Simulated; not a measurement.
# GeS (Pnma): how G0W0 depends on its starting point

How much of the starting functional survives in the G0W0 gap of GeS (Pnma)?

Calculated with an electronic-structure code; G0W0 on several functionals, plane waves, PAW.

### 1. The starting structure

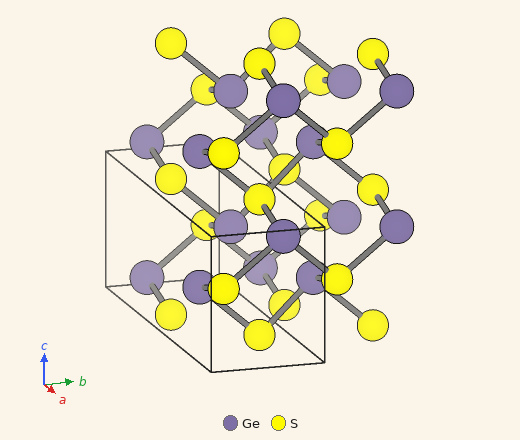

The cell as given, slightly off an axis (germanium purple, sulfur yellow). 1×2×2 cells are drawn. Some periodic images of atoms are drawn too.

Structure file:

```cif
data_structure
_symmetry_space_group_name_H-M 'Pnma'
_symmetry_Int_Tables_number 62
_cell_length_a 10.4810
_cell_length_b 3.6460
_cell_length_c 4.2990
_cell_angle_alpha 90.000
_cell_angle_beta 90.000
_cell_angle_gamma 90.000
_cell_volume 164.28
loop_
_atom_site_label
_atom_site_type_symbol
_atom_site_symmetry_multiplicity
_atom_site_Wyckoff_symbol
_atom_site_fract_x
_atom_site_fract_y
_atom_site_fract_z
_atom_site_occupancy
Ge1 Ge 4 c 0.12210 0.25000 0.12770 1
S1 S 4 c 0.84950 0.25000 0.50230 1
```

The cell and positions come from the Crystallography Open Database and are kept as given unless a step says otherwise. The default PAW set here is soft_2. Its files were made with PBE.

### 2. G0W0 on PBE

G0W0 replaces the xc potential by the self-energy, built once from these orbitals. Only a window of levels is corrected, while the sums run over the empty bands that the input names.

This step: G0W0 on PBE, plane waves, PAW.

input.yaml

```yaml
crystal:
  lattice:
    - [10.481, 0.0, 0.0]
    - [0.0, 3.646, 0.0]
    - [0.0, 0.0, 4.299]
  atoms:
    - { symbol: Ge, position: [0.1221, 0.25, 0.1277] }
    - { symbol: Ge, position: [0.3779, 0.75, 0.6277] }
    - { symbol: Ge, position: [0.6221, 0.25, 0.3723] }
    - { symbol: Ge, position: [0.8779, 0.75, 0.8723] }
    - { symbol: S, position: [0.8495, 0.25, 0.5023] }
    - { symbol: S, position: [0.6505, 0.75, 0.0023] }
    - { symbol: S, position: [0.3495, 0.25, 0.9977] }
    - { symbol: S, position: [0.1505, 0.75, 0.4977] }
kpoints:
  mp_grid: { grid: [2, 4, 4] }
hamiltonian:
  xc: pbe
scf:
  occupations: { method: fixed }
gw:
  n_empty_bands: 1055
  ecut_chi: 200.0
  qp_bands: [v2, c2]
  qp_kpoints: band_edges
  screening: { model: contour_deformation }
```

Started as:

```
$ dft run input.yaml --threads 2 --pin off --max-ram 92160MiB --backend cuda --events-out ev --progress --plain --runs-dir out --devices 1 --max-vram 13GiB  # rebuilt from the run's record
```

Numbers of over 12 decimals in the logs are rounded to 6 here.

The program printed:

```text
GPUs: using 1 of 1 available (devices: 1).
Engine: dft, x86_64-unknown-linux-gnu
Pseudopotentials: kind: paw
Pseudopotential: Ge, paw, valence charge 14, recommended cutoff 420 eV (normal), Ge.paw
Pseudopotential: S, paw, valence charge 6, recommended cutoff 420 eV (normal), S.paw
Functional definition: PBE
  parameter kappa = 0.804
  parameter beta = 0.066725
  exchange = pbe_x(kappa = kappa, mu = beta*pi^2/3)
  correlation = pbe_c(beta = beta)
device memory: the entry about to start is reckoned to put 1.7 GiB on a device that reports 74.4 GiB free (of which the cap on the GPU budget leaves the run 13.0 GiB)
GPU FFT provider: cuFFT
GPU libraries: cuBLAS 13.8.2, cuFFT 12.4.0, cuSOLVER 12.3.4
Crystal: 8 atoms, lattice volume = 164.281 Å³
Basis set: ecut = 420 eV, 3225 PW (Γ)
Bands: 48, of which v1, the nominal top of the filled ones, is band 40 counted from 1 (39 counted from 0)
Symmetry: 8 space group operations
Space group: Pnma (ITA 62), of the structure as read, at distance tolerance 5.5e-5 Å
k-points: 18 of 32
Non-local potential: Ge, projectors of the file, l = 0: 2, l = 1: 2, l = 2: 3, l = 3: 1
Non-local potential: S, projectors of the file, l = 0: 2, l = 1: 2, l = 2: 2
PAW form: soft (Blöchl's): semilocal exchange-correlation on the pseudo side does not see the compensation charge
PAW one-centre angular grid: Ge, 590 points (default); XC on 64 Gauss nodes
PAW one-centre angular grid: S, 110 points (default); XC on 64 Gauss nodes
Initial density: superposition of atomic densities (neutral atoms: chi_scale 0, normalization atom), corrected by the library's trained network
Initial wavefunctions: pseudopotential atomic-orbital guess
GPU buffer pool allocated for 54000 grid points (all kernels)
GPU transforms: local potential and band sums: pruned to the plane-wave sphere, on 72×25×30
Functional: x = pbe(κ = 0.804, μ = 0.219515), c = pbe(β = 0.066725)
SCF iter   1: F=—  HF=-20790.263277 eV  |F-HF|=—  |Δ(HF+E_count)|=         —  Δρ=1.66e-3  dr2=7.45e-3  ethr=1.77e-3  ⟨swp⟩=4.9  Hψ=2842  notcnv=0  defer=91
preconditioner: auto → Resta (q_TF=auto, 2.420 Å⁻¹)  ε∞=3.0  [insulator: Δε(μ)=1.106 eV  Ē_g=18.227 eV  n_scr=44 (ndim 8)  ℏωp=25.9 eV  f_vac=0.000  ε∞_Penn≈3.0]
SCF iter   2: F=—  HF=-20790.260384 eV  |F-HF|=—  |Δ(HF+E_count)|=   2.89e-3  Δρ=7.18e-4  dr2=7.38e-4  ethr=9.31e-6  ⟨swp⟩=2.3  Hψ=1306  notcnv=0  defer=103
SCF iter   3: F=—  HF=-20790.260783 eV  |F-HF|=—  |Δ(HF+E_count)|=   3.99e-4  Δρ=2.79e-4  dr2=8.75e-5  ethr=9.22e-7  ⟨swp⟩=2.0  Hψ=1138  notcnv=0  defer=102
SCF iter   4: F=—  HF=-20790.260886 eV  |F-HF|=—  |Δ(HF+E_count)|=   1.03e-4  Δρ=7.21e-5  dr2=6.84e-6  ethr=1.09e-7  ⟨swp⟩=2.0  Hψ=1528  notcnv=0  defer=63
SCF iter   5: F=—  HF=-20790.260887 eV  |F-HF|=—  |Δ(HF+E_count)|=   1.17e-6  Δρ=2.15e-5  dr2=6.51e-7  ethr=8.55e-9  ⟨swp⟩=2.0  Hψ=1528  notcnv=0  defer=65
SCF iter   6: F=-20790.260888 eV  HF=-20790.260888 eV  |F-HF|=8.83e-8  |Δ(HF+E_count)|=   5.79e-7  Δρ=7.03e-6  dr2=5.69e-8  ethr=1.25e-10  ⟨swp⟩=8.8  Hψ=2925  notcnv=0
SCF 1 converged in 6 iterations: F = -20790.260888 eV  dr2 = 5.69e-8
  greatest PAW one-centre occupation: 0.998 electrons in one spin orbital (limit 2), on the Ge atom at site 3 (counted from 0), in its partial waves of l = 2
device memory: the entry about to start is reckoned to put 2.0 GiB (of the 2.1 GiB reckoned in all, the device holds 0.1 GiB already) on a device that reports 75.3 GiB free (of which the cap on the GPU budget leaves the run 12.9 GiB)
NSCF: frozen V_eff on 18 k-points
the band table was solved once the SCF had ended and its energy, with any forces and stress, was formed, with the checks that follow a solve (3110 applications of the Hamiltonian). They found nothing against the state; the energy, forces and stress were not computed again (output.eigenvalues in the input reference)
device memory: the entry about to start is reckoned to put 5.3 GiB on a device that reports 74.4 GiB free (of which the cap on the GPU budget leaves the run 13.0 GiB)
NSCF: frozen V_eff on 18 k-points
G₀W₀ screening: q 1/18
[... further progress lines ...]
SCF converged after 6 iterations
Free energy (F): -20790.260888 eV
Harris-Foulkes:  -20790.260888 eV  (|F-HF|=8.83e-8)
Internal energy: -20790.260888 eV  (E = F + TS)
E sigma→0 (E₀):  -20790.260888 eV
Fermi energy:    7.566036 eV
--- Per-component energies (eV) ---
  E_band       = -599.351483
  E_kinetic    = 865.504823
  E_local      = -10258.136378  (includes V_loc(G=0)·N_el)
  E_nonlocal   = 1772.341975
  E_hartree    = 4431.875604
  E_xc         = -689.954077
  E_vxc        = -606.282673  (∫ρ·V_xc dr)
  E_paw        = -10461.817642  (= ΣΔE_a)
  E_vpaw       = -1236.530469  (= ΣTr[D̂ρ^β])
  E_aug_tail   = 0.001344  (compensation charges beyond the density's cutoff)
  E_ewald      = -6450.076537
  E_smearing   = -0.000000  (= −TS)
  E_closure    = 0.000000  (closes the sum)
  Σ components = -20790.260888   (vs F -20790.260888, Δ=0.00e0)
--- Band table (eV; the first three rows and the last of 18) ---
  k-point 0: bands = [... 36 lower, 5.9035, 6.7165, 6.7253, 7.5660, 8.6927, 10.1448, 10.3521, 10.6213, ... 4 higher]
  k-point 1: bands = [... 36 lower, 5.9501, 6.5244, 7.3105, 7.4823, 9.0925, 9.4677, 10.0258, 10.3660, ... 4 higher]
  k-point 2: bands = [... 36 lower, 6.6146, 6.6146, 7.3829, 7.3829, 9.3024, 9.3024, 10.1717, 10.1717, ... 4 higher]
  k-point 17: bands = [... 36 lower, 6.1299, 6.1299, 6.1299, 6.1299, 10.4090, 10.4090, 10.4090, 10.4090, ... 4 higher]
--- G₀W₀: contour deformation, 7 samples at zero and on the imaginary axis and 1 off it, 32 q-points, 1055 empty bands' worth ---
  eigenvalues of the whole cell's RPA ε∞ on this k-mesh (on a slab, of 1 + 4πα/V) = 11.0501, 11.5746, 16.0205; static W/v taken at q = 0 is 0.080524
  bands read: the sum over 1095 bands ends inside a degenerate multiplet in 14 slots, whose members it reads at an even weight; the widest, k=15: bands 1093 to 1096 (counted from 1) at 3/4 each
  gw.qp_kpoints: band_edges: 10 of 18 stored k-points solved, in 1 pass; an edge of the gap read off the rows below is read off those points alone
    valence top: of the k-points left out ik 10 came nearest to being solved in a further pass, in band 40 (counted from 1, as in the quasiparticle table): it holds the edge there only if its correction is more favourable than any solved in that band by at least 0.579 eV; those differ by 0.127 eV
    conduction bottom: of the k-points left out ik 7 came nearest to being solved in a further pass, in band 42 (counted from 1, as in the quasiparticle table): it holds the edge there only if its correction is more favourable than any solved in that band by at least 0.575 eV; those differ by 0.054 eV
    ik  band        ε_KS         Σx   Σc(E_QP)       V_xc       Z   E_QP_lin       E_QP  E_QP is
     0    39      6.7253   -16.7438     1.5839   -14.5697  0.7379     6.1276     6.1352  root
     0    40      7.5660   -17.0006     1.0016   -15.4705  0.7473     7.0334     7.0376  root
     0    41      8.6927    -8.5104    -3.7178   -12.1730  0.7741     8.6375     8.6375  root
     0    42     10.1448    -7.7734    -4.2247   -11.9632  0.7651    10.1099    10.1099  root
     1    39      7.3105   -16.8323     0.9719   -15.3388  0.7477     6.7847     6.7889  root
     1    40      7.4823   -17.0280     0.9059   -15.5942  0.7483     6.9503     6.9544  root
     1    41      9.0925    -8.4534    -3.8853   -12.3172  0.7714     9.0710     9.0710  root
     1    42      9.4677    -9.1418    -4.0552   -13.1848  0.7716     9.4556     9.4556  root
     2    39      7.3829   -16.3642     0.5150   -15.3674  0.7544     6.8979     6.9011  root
     2    40      7.3829   -16.3642     0.5150   -15.3674  0.7544     6.8979     6.9011  root
     2    41      9.3024    -9.5743    -3.8394   -13.3753  0.7695     9.2639     9.2639  root
     2    42      9.3024    -9.5743    -3.8394   -13.3753  0.7695     9.2639     9.2639  root
     3    39      6.9774   -16.2723     1.1510   -14.5368  0.7466     6.3868     6.3930  root
     3    40      7.2252   -16.7428     0.9243   -15.2478  0.7502     6.6495     6.6545  root
     3    41      9.1132    -8.4109    -3.8606   -12.2199  0.7717     9.0616     9.0615  root
     3    42      9.1524    -8.5000    -3.9512   -12.4250  0.7716     9.1262     9.1261  root
     4    39      6.7962   -16.3693     1.2381   -14.5445  0.7447     6.2032     6.2096  root
     4    40      7.0437   -16.5089     1.0839   -14.8505  0.7481     6.4636     6.4692  root
     4    41      9.0827    -9.1098    -3.8837   -12.9766  0.7717     9.0658     9.0658  root
     4    42      9.7581    -8.2180    -4.0800   -12.2875  0.7669     9.7477     9.7477  root
     6    39      6.4590   -16.1717     1.2409   -14.3482  0.7442     5.8698     5.8764  root
     6    40      6.4590   -16.1717     1.2409   -14.3482  0.7442     5.8698     5.8764  root
     6    41      9.1265    -8.0841    -3.8256   -11.8454  0.7731     9.0622     9.0621  root
     6    42      9.1265    -8.0841    -3.8256   -11.8454  0.7731     9.0622     9.0621  root
[...]
12    39      7.1238   -16.7022     1.1011   -15.0361  0.7473     6.5535     6.5587  root
    12    40      7.1238   -16.7022     1.1011   -15.0361  0.7473     6.5535     6.5587  root
    12    41      9.4328    -8.9026    -3.9192   -12.7979  0.7671     9.4090     9.4089  root
    12    42      9.4328    -8.9026    -3.9192   -12.7979  0.7671     9.4090     9.4089  root
    15    39      6.0847   -15.8776     1.3362   -13.9329  0.7418     5.4683     5.4762  root
    15    40      6.0847   -15.8776     1.3362   -13.9329  0.7418     5.4683     5.4762  root
    15    41      9.4021    -9.1269    -3.9263   -13.0221  0.7679     9.3710     9.3709  root
    15    42      9.4021    -9.1269    -3.9263   -13.0221  0.7679     9.3710     9.3709  root
```

The job ended after 69 s (1 × NVIDIA H100 80GB HBM3 (shared by 6 runs) with 2 threads of AMD EPYC 7R13 (Zen 3), shared host; peak memory 5.1 GiB; 2 min of CPU time).

This step gave:

* bands summed: 1095
* RPA ε∞ on this mesh (eigenvalues): 11.05, 11.57, 16.02
* plane waves in the screening matrix: 1057
* q-points in the mesh: 32
* G0W0 gap on the mesh: 1.600 eV
* k of the valence top: 0, 0, 0
* k of the conduction bottom: 0, 0, 0
* starting gap on the mesh: 1.127 eV
* Z at the valence top: 0.7473
* Z at the conduction bottom: 0.7741
* least direct G0W0 gap on the computed points: 1.600 eV

The gap on the mesh goes from 1.13 eV to 1.60 eV, a correction of +0.47 eV. Between the two edge states, bare exchange in place of the xc potential would open the gap by 5.19 eV, and correlation takes back 4.72 eV.

(Continued in part 2 of 2.)

[Paths, hosts, dates, memory and timing lines, banners, echoed tables and standing remarks are left out of the program output.]

[Logs are printed without paths, hosts, clocks, repeated set-up lines and the standing remarks that a program may print on its own settings, such as how far it seeks lower states.]

[Runs of the session that timed out or met a known fault of the program may be left out.]

[Cells called generated may have been cut or substituted from an entry of the Crystallography Open Database or the Materials Project.]

[Hosts, paths, dates, database ids (printed as entryN), source tags and the programs' standing remarks are cut or masked in the printed files.]
